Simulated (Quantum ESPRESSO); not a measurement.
# BN (P6_3/mmc): modes at Γ and the response to a field, part 2 of 3

Which modes does BN (P6_3/mmc) have at the zone centre?

Quantum ESPRESSO 7.5; DFT LDA, scalar-relativistic, plane waves, PseudoDojo norm-conserving pseudopotentials.

So far. Step 2 (A probe with smearing): A gap of 4.3 eV opens on this mesh, so the crystal is taken as an insulator; the start stands at -2.9 GPa. Step 4 (Self-consistent run for the response): The cell stands at -0.0023 GPa, close enough for phonons. The relaxed cell has a = 2.489, c = 6.483 Å (conventional setting).

The database entry behind the starting cell differs from later determinations by our own check (about 0.3 % short, minor phase), so it need not match the best structure at ambient conditions.

## Step 5: Zone-centre response

At q = 0 one unit cell holds all displacements; symmetry groups them into irreducible representations that are solved one by one. The response to a field gives ε∞ and the Born charges, which polar modes need.

The input, ph.in:

```
phonons
 &inputph
    prefix='x',
    outdir='./tmp',
    fildyn='g.dyn',
    tr2_ph=1.0d-18,
    epsil=.true.,
 /
0.000000000000 0.000000000000 0.000000000000
```

Run with:

```console
$ OMP_NUM_THREADS=1 mpirun -n 4 ph.x -nk 4 -in ph.in > ph.out
```

The log of the run:

```text
[banners, grids, parts of the stress and lines that vanish by symmetry left out]
[banner, memory and clock lines left out]
Program PHONON v.7.5

     ./tmp/x.save/

     IMPORTANT: XC functional enforced from input :
     Exchange-correlation= PW
                           (   1   4   0   0   0   0   0)
     Any further DFT definition will be discarded
     Please, verify this is what you really want

     G-vector sticks info

     Reading collected, re-writing distributed wavefunctions in ./tmp/

     Number and degeneracy of irreps per q-point
       N         xq(1)         xq(2)         xq(3)   N irreps
       1   0.000000000   0.000000000   0.000000000       8
        1   1   2   2   1   1   2   2

     Calculation of q =    0.0000000   0.0000000   0.0000000

     phonons

     bravais-lattice index     =            4
     lattice parameter (alat)  =       4.7037  a.u.
     unit-cell volume          =     234.7292 (a.u.)^3
     number of atoms/cell      =            4
     number of atomic types    =            2
     kinetic-energy cut-off    =      92.0000  Ry
     charge density cut-off    =     368.0000  Ry
     convergence threshold     =      1.0E-18
     beta                      =       0.7000
     number of iterations used =            4
     Exchange-correlation= PW
                           (   1   4   0   0   0   0   0)

     celldm(1)=    4.70369  celldm(2)=    0.00000  celldm(3)=    2.60448
     celldm(4)=    0.00000  celldm(5)=    0.00000  celldm(6)=    0.00000

     crystal axes: (cart. coord. in units of alat)
               a(1) = (  1.0000  0.0000  0.0000 )
               a(2) = ( -0.5000  0.8660  0.0000 )
               a(3) = (  0.0000  0.0000  2.6045 )

     reciprocal axes: (cart. coord. in units 2 pi/alat)
               b(1) = (  1.0000  0.5774 -0.0000 )
               b(2) = (  0.0000  1.1547  0.0000 )
               b(3) = (  0.0000 -0.0000  0.3840 )

     Atoms inside the unit cell:

     Cartesian axes

     site n.  atom      mass           positions (alat units)
        1  B      10.8100   tau(    1) = (   -0.00000    0.57735    0.65112  )
        2  B      10.8100   tau(    2) = (    0.50000    0.28868    1.95336  )
        3  N      14.0070   tau(    3) = (   -0.00000    0.57735    1.95336  )
        4  N      14.0070   tau(    4) = (    0.50000    0.28868    0.65112  )

     Computing dynamical matrix for
                    q = (   0.0000000   0.0000000   0.0000000 )

     25 Sym.Ops. (with q -> -q+G )

     G cutoff =  206.2364  (  27933 G-vectors)     FFT grid: ( 30, 30, 80)
     number of k points=    57
                       cart. coord. in units 2pi/alat
        k(    1) = (   0.0000000   0.0000000   0.0000000), wk =   0.0034722
        k(    2) = (   0.0000000   0.0000000   0.0959885), wk =   0.0069444
        k(    3) = (   0.0000000   0.0000000  -0.1919771), wk =   0.0034722
        [... further k-points left out ...]

     PseudoPot. # 1 for B  read from file:
     ./pseudo/B.upf
     Pseudo is Norm-conserving + core correction, Zval =  3.0
     Using radial grid of 1498 points,  4 beta functions with:
                l(1) =   0
                l(2) =   0
                l(3) =   1
                l(4) =   1

     PseudoPot. # 2 for N  read from file:
     ./pseudo/N.upf
     Pseudo is Norm-conserving + core correction, Zval =  5.0
     Using radial grid of 1058 points,  4 beta functions with:
                l(1) =   0
                l(2) =   0
                l(3) =   1
                l(4) =   1

     Mode symmetry, D_6h(6/mmm) point group:

     Electric field:
     Dielectric constant
     Born effective charges as d Force / d E

     Atomic displacements:
     There are    8 irreducible representations

     Representation     1      1 modes -  To be done

     Representation     2      1 modes -  To be done

     Representation     3      2 modes -  To be done

     Representation     4      2 modes -  To be done

     Representation     5      1 modes -  To be done

     Representation     6      1 modes -  To be done

     Representation     7      2 modes -  To be done

     Representation     8      2 modes -  To be done

     Alpha used in Ewald sum =   2.8000

     Electric Fields Calculation

      iter #   1   av.it.:   6.7
      thresh= 1.000E-02 alpha_mix =  0.700 |ddv_scf|^2 =  3.691E-07

      iter #   2   av.it.:  10.9
      thresh= 6.075E-05 alpha_mix =  0.700 |ddv_scf|^2 =  1.501E-08

      iter #   3   av.it.:  10.1
      thresh= 1.225E-05 alpha_mix =  0.700 |ddv_scf|^2 =  8.324E-11

      iter #   4   av.it.:  11.5
      thresh= 9.124E-07 alpha_mix =  0.700 |ddv_scf|^2 =  2.858E-12

      iter #   5   av.it.:  11.1
      thresh= 1.691E-07 alpha_mix =  0.700 |ddv_scf|^2 =  1.916E-14

      iter #   6   av.it.:  11.7
      thresh= 1.384E-08 alpha_mix =  0.700 |ddv_scf|^2 =  4.551E-16

      iter #   7   av.it.:  12.1
      thresh= 2.133E-09 alpha_mix =  0.700 |ddv_scf|^2 =  1.986E-18

      iter #   8   av.it.:  12.1
      thresh= 1.409E-10 alpha_mix =  0.700 |ddv_scf|^2 =  1.756E-20

     End of electric fields calculation

          Dielectric constant in cartesian axis

          (       4.847250593      -0.000000000       0.000000000 )
          (      -0.000000000       4.847250593       0.000000000 )
          (      -0.000000000       0.000000000       2.846922567 )

          Effective charges (d Force / dE) in cartesian axis without acoustic sum rule applied (asr)

           atom    1  B     Mean Z*:        2.07128
      Ex  (        2.69762       -0.00000        0.00000 )
      Ey  (       -0.00000        2.69762        0.00000 )
      Ez  (        0.00000        0.00000        0.81862 )
           atom    2  B     Mean Z*:        2.07128
      Ex  (        2.69762       -0.00000        0.00000 )
      Ey  (       -0.00000        2.69762        0.00000 )
      Ez  (        0.00000       -0.00000        0.81862 )
           atom    3  N     Mean Z*:       -2.07122
      Ex  (       -2.69757       -0.00000        0.00000 )
      Ey  (        0.00000       -2.69757       -0.00000 )
      Ez  (       -0.00000       -0.00000       -0.81851 )
           atom    4  N     Mean Z*:       -2.07122
      Ex  (       -2.69757        0.00000        0.00000 )
      Ey  (        0.00000       -2.69757        0.00000 )
      Ez  (       -0.00000       -0.00000       -0.81851 )

          Effective charges Sum: Mean:        0.00013
              0.00009       -0.00000       -0.00000
              0.00000        0.00009       -0.00000
              0.00000        0.00000        0.00021

          Effective charges (d Force / dE) in cartesian axis with asr applied:
           atom    1  B     Mean Z*:        2.07125
      E*x (        2.69759       -0.00000       -0.00000 )
      E*y (       -0.00000        2.69759       -0.00000 )
      E*z (        0.00000        0.00000        0.81856 )
           atom    2  B     Mean Z*:        2.07125
      E*x (        2.69759       -0.00000       -0.00000 )
      E*y (        0.00000        2.69759       -0.00000 )
      E*z (        0.00000       -0.00000        0.81856 )
           atom    3  N     Mean Z*:       -2.07125
      E*x (       -2.69759       -0.00000        0.00000 )
      E*y (        0.00000       -2.69759       -0.00000 )
      E*z (       -0.00000       -0.00000       -0.81856 )
           atom    4  N     Mean Z*:       -2.07125
      E*x (       -2.69759        0.00000        0.00000 )
      E*y (        0.00000       -2.69759        0.00000 )
      E*z (       -0.00000       -0.00000       -0.81856 )

     Representation #   1 mode #   1

     Self-consistent Calculation

      iter #   1   av.it.:   6.2
      thresh= 1.000E-02 alpha_mix =  0.700 |ddv_scf|^2 =  2.349E-05

      iter #   2   av.it.:   9.7
      thresh= 4.847E-04 alpha_mix =  0.700 |ddv_scf|^2 =  2.758E-05

      iter #   3   av.it.:   9.0
      thresh= 5.252E-04 alpha_mix =  0.700 |ddv_scf|^2 =  3.626E-10

      iter #   4   av.it.:   9.7
      thresh= 1.904E-06 alpha_mix =  0.700 |ddv_scf|^2 =  1.060E-11

      iter #   5   av.it.:   9.9
      thresh= 3.255E-07 alpha_mix =  0.700 |ddv_scf|^2 =  8.856E-14

      iter #   6   av.it.:   9.5
      thresh= 2.976E-08 alpha_mix =  0.700 |ddv_scf|^2 =  2.738E-16

[...]
End of self-consistent calculation

     Convergence has been achieved

     Representation #   2 mode #   2

     Self-consistent Calculation

[...]
End of self-consistent calculation

     Convergence has been achieved

     Representation #   3 modes #   3   4

     Self-consistent Calculation

[...]
End of self-consistent calculation

     Convergence has been achieved

     Representation #   4 modes #   5   6

     Self-consistent Calculation

[...]
End of self-consistent calculation

     Convergence has been achieved

     Representation #   5 mode #   7

     Self-consistent Calculation

[...]
End of self-consistent calculation

     Convergence has been achieved

     Representation #   6 mode #   8

     Self-consistent Calculation

[...]
End of self-consistent calculation

     Convergence has been achieved

     Representation #   7 modes #   9  10

     Self-consistent Calculation

[...]
iter #   7   av.it.:  11.4
      thresh= 1.265E-10 alpha_mix =  0.700 |ddv_scf|^2 =  1.153E-19

     End of self-consistent calculation

     Convergence has been achieved

     Representation #   8 modes #  11  12

     Self-consistent Calculation

      iter #   1   av.it.:   5.8
      thresh= 1.000E-02 alpha_mix =  0.700 |ddv_scf|^2 =  1.255E-08

      iter #   2   av.it.:  11.5
      thresh= 1.120E-05 alpha_mix =  0.700 |ddv_scf|^2 =  1.525E-10

      iter #   3   av.it.:  11.2
      thresh= 1.235E-06 alpha_mix =  0.700 |ddv_scf|^2 =  5.620E-12

      iter #   4   av.it.:  11.2
      thresh= 2.371E-07 alpha_mix =  0.700 |ddv_scf|^2 =  1.088E-13

      iter #   5   av.it.:  11.0
      thresh= 3.299E-08 alpha_mix =  0.700 |ddv_scf|^2 =  1.827E-16

      iter #   6   av.it.:  11.7
      thresh= 1.352E-09 alpha_mix =  0.700 |ddv_scf|^2 =  4.311E-19

     End of self-consistent calculation

     Convergence has been achieved

     Number of q in the star =    1
     List of q in the star:
          1   0.000000000   0.000000000   0.000000000

          Dielectric constant in cartesian axis

          (       4.847250593      -0.000000000       0.000000000 )
          (      -0.000000000       4.847250593       0.000000000 )
          (      -0.000000000       0.000000000       2.846922567 )

          Effective charges (d Force / dE) in cartesian axis without acoustic sum rule applied (asr)

           atom    1  B     Mean Z*:        2.07128
      Ex  (        2.69762       -0.00000        0.00000 )
      Ey  (       -0.00000        2.69762        0.00000 )
      Ez  (        0.00000        0.00000        0.81862 )
           atom    2  B     Mean Z*:        2.07128
      Ex  (        2.69762       -0.00000        0.00000 )
      Ey  (       -0.00000        2.69762        0.00000 )
      Ez  (        0.00000       -0.00000        0.81862 )
           atom    3  N     Mean Z*:       -2.07122
      Ex  (       -2.69757       -0.00000        0.00000 )
      Ey  (        0.00000       -2.69757       -0.00000 )
      Ez  (       -0.00000       -0.00000       -0.81851 )
           atom    4  N     Mean Z*:       -2.07122
      Ex  (       -2.69757        0.00000        0.00000 )
      Ey  (        0.00000       -2.69757        0.00000 )
      Ez  (       -0.00000       -0.00000       -0.81851 )

          Effective charges Sum: Mean:        0.00013
              0.00009       -0.00000       -0.00000
              0.00000        0.00009       -0.00000
              0.00000        0.00000        0.00021

          Effective charges (d Force / dE) in cartesian axis with asr applied:
           atom    1  B     Mean Z*:        2.07125
      E*x (        2.69759       -0.00000       -0.00000 )
      E*y (       -0.00000        2.69759       -0.00000 )
      E*z (        0.00000        0.00000        0.81856 )
           atom    2  B     Mean Z*:        2.07125
      E*x (        2.69759       -0.00000       -0.00000 )
      E*y (        0.00000        2.69759       -0.00000 )
      E*z (        0.00000       -0.00000        0.81856 )
           atom    3  N     Mean Z*:       -2.07125
      E*x (       -2.69759       -0.00000        0.00000 )
      E*y (        0.00000       -2.69759       -0.00000 )
      E*z (       -0.00000       -0.00000       -0.81856 )
           atom    4  N     Mean Z*:       -2.07125
      E*x (       -2.69759        0.00000        0.00000 )
      E*y (        0.00000       -2.69759        0.00000 )
      E*z (       -0.00000       -0.00000       -0.81856 )

     Diagonalizing the dynamical matrix

     q = (    0.000000000   0.000000000   0.000000000 )

 **************************************************************************
     freq (    1) =      -0.020695 [THz] =      -0.690318 [cm-1]
     freq (    2) =      -0.020695 [THz] =      -0.690318 [cm-1]
     freq (    3) =       0.039079 [THz] =       1.303534 [cm-1]
     freq (    4) =       1.514392 [THz] =      50.514680 [cm-1]
     freq (    5) =       1.514392 [THz] =      50.514680 [cm-1]
     freq (    6) =       3.419432 [THz] =     114.059986 [cm-1]
     freq (    7) =      22.672070 [THz] =     756.258864 [cm-1]
     freq (    8) =      24.503273 [THz] =     817.341206 [cm-1]
     freq (    9) =      41.549570 [THz] =    1385.944474 [cm-1]
     freq (   10) =      41.549570 [THz] =    1385.944474 [cm-1]
     freq (   11) =      41.550943 [THz] =    1385.990279 [cm-1]
     freq (   12) =      41.550943 [THz] =    1385.990279 [cm-1]
 **************************************************************************

     Mode symmetry, D_6h(6/mmm) point group:

     freq (   1-   2) =         -0.7  [cm-1]   --> E_1u            I
     freq (   3-   3) =          1.3  [cm-1]   --> A_2u            I
     freq (   4-   5) =         50.5  [cm-1]   --> E_2g            R
     freq (   6-   6) =        114.1  [cm-1]   --> B_1g
     freq (   7-   7) =        756.3  [cm-1]   --> A_2u            I
     freq (   8-   8) =        817.3  [cm-1]   --> B_1g
     freq (   9-  10) =       1385.9  [cm-1]   --> E_2g            R
     freq (  11-  12) =       1386.0  [cm-1]   --> E_1u            I
```

Run time: 3.7 min. Hardware: 4 MPI ranks of Arm Neoverse V1, shared host.

This step gave:

- miss of the charge sum rule: 2.20e-4 e
- largest acoustic frequency at the zone centre before the sum rule: 1.3 cm⁻¹
- highest optical zone-centre mode (no LO-TO term): 1386 cm⁻¹
- lowest optical zone-centre mode: 50.51 cm⁻¹
- mean high-frequency dielectric constant: 4.181
- largest Born charge in size (third of the trace): 2.071 e

Born charge (rows field, columns displacement), before the sum rule (e), principal values of the symmetric part by kind of site:

```
atom  atoms with these values    low  middle   high   mean
  B1                        2   0.82    2.70   2.70   2.07
  N3                        2  -2.70   -2.70  -0.82  -2.07
```

In full for N3:

```
-2.70  0.00  0.00
 0.00 -2.70  0.00
 0.00  0.00 -0.82
```

High-frequency dielectric tensor:

```
4.85 0.00 0.00
0.00 4.85 0.00
0.00 0.00 2.85
```

The acoustic modes at Γ come out as far as 1.3 cm⁻¹ from zero, where they should vanish, a small numerical error; the Born charges miss their sum rule by 2.2e-4 e, which is good.

## Step 6: Zone-centre analysis

A rigid shift of the crystal must cost nothing, but grids and finite bases break this; the acoustic sum rule is imposed before the matrix is diagonalised again. With Born charges the intensities follow, and the static dielectric tensor.

The input, dynmat.in:

```
 &input
    fildyn='g.dyn',
    asr='crystal',
    fileig='dynmat.eig',
    lperm=.true.,
 /
```

Run with:

```console
$ dynmat.x -in dynmat.in > dynmat.out
```

The log of the run:

```text
[banner, memory and clock lines left out]
Program DYNMAT v.7.5

     Reading Dynamical Matrix from file g.dyn
     ...Force constants read
     ...epsilon and Z* read
     Acoustic Sum Rule: || Z*(ASR) - Z*(orig)|| =    1.221418E-04
     Acoustic Sum Rule: ||dyn(ASR) - dyn(orig)||=    8.525174E-06
     A direction for q was not specified:TO-LO splitting will be absent

     Polarizability (A^3 units)
     multiply by 0.485400 for Clausius-Mossotti correction
        10.649057   -0.000000   -0.000000
        -0.000000   10.649057    0.000000
         0.000000    0.000000    5.112218

     IR activities are in (D/A)^2/amu units

# mode   [cm-1]    [THz]      IR
    1     -0.00   -0.0000    0.0000
    2     -0.00   -0.0000    0.0000
    3      0.00    0.0000    0.0000
    4     50.51    1.5144    0.0000
    5     50.51    1.5144    0.0000
    6    114.06    3.4194    0.0000
    7    756.26   22.6721    5.0674
    8    817.34   24.5033    0.0000
    9   1385.94   41.5496    0.0000
   10   1385.94   41.5496    0.0000
   11   1385.99   41.5510   55.0338
   12   1385.99   41.5510   55.0338

Electronic dielectric permittivity tensor (relative, adimensional)
         4.847251   -0.000000   -0.000000
        -0.000000    4.847251    0.000000
         0.000000    0.000000    2.846923

 ... with zone-center polar mode contributions
         6.603927   -0.000000   -0.000000
        -0.000000    6.603927   -0.000000
        -0.000000   -0.000000    3.390202

[end of the log left out, with the tail of the file of modes that dynmat.x writes under the same name]
```

The job ended after 0.45 s (1 thread).

This step gave:

| Item | Value |
| --- | --- |
| mean static dielectric constant | 5.533 |

Unit eigenvectors of the mass-weighted matrix after the sum rule; no LO-TO term. The modes at Γ (shares of kinetic energy by element, %):

```
mode  frequency (cm⁻¹)  B %  N %
   1               0.0   44   56
   2               0.0   44   56
   3               0.0   44   56
   4              50.5   44   56
   5              50.5   44   56
   6             114.1   44   56
   7             756.3   56   44
   8             817.3   56   44
   9            1385.9   56   44
  10            1385.9   56   44
  11            1386.0   56   44
  12            1386.0   56   44
```

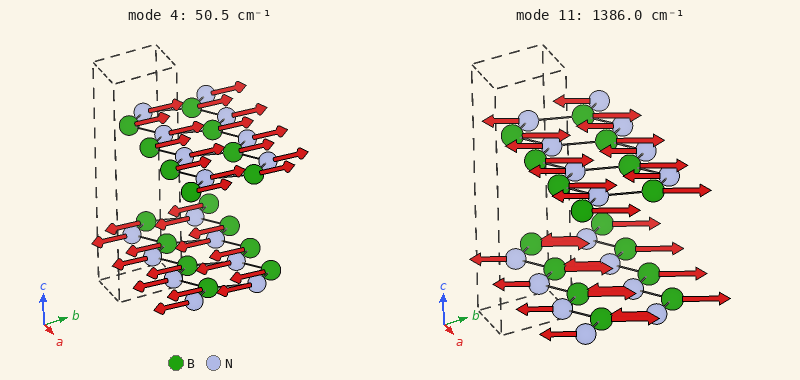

Displacement patterns of modes 4 and 11 at Γ; arrows are exaggerated. 4×2×1 cells are drawn.

Degenerate modes summed, no LO-TO term. Lines of the infrared spectrum (strongest = 100):

```
position (cm⁻¹)  lines merged  IR intensity, relative
             51             2                     0.0
            114             1                     0.0
            756             1                     4.6
            817             1                     0.0
           1386             4                     100
```

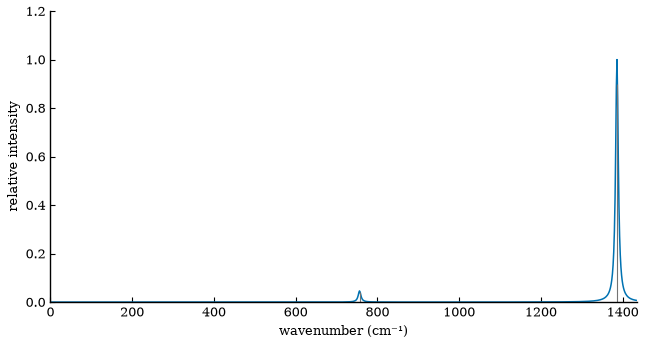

The infrared spectrum, broadened with Lorentzians of width 8 cm⁻¹; bars mark the lines.

Static dielectric tensor (ions relaxed, fixed cell):

```
6.60 0.00 0.00
0.00 6.60 0.00
0.00 0.00 3.39
```

The rule moves no optical mode by more than 0.1 cm⁻¹.

[end of part 2 of 3]

[Host names and launcher messages were left out of these logs when they were recorded.]

[Logs are printed without paths, hosts, clocks, repeated set-up lines and the standing remarks that a program may print on its own settings, such as how far it seeks lower states.]

[Hosts, paths, dates, database ids (printed as entryN), source tags and the programs' standing remarks are cut or masked in the printed files.]
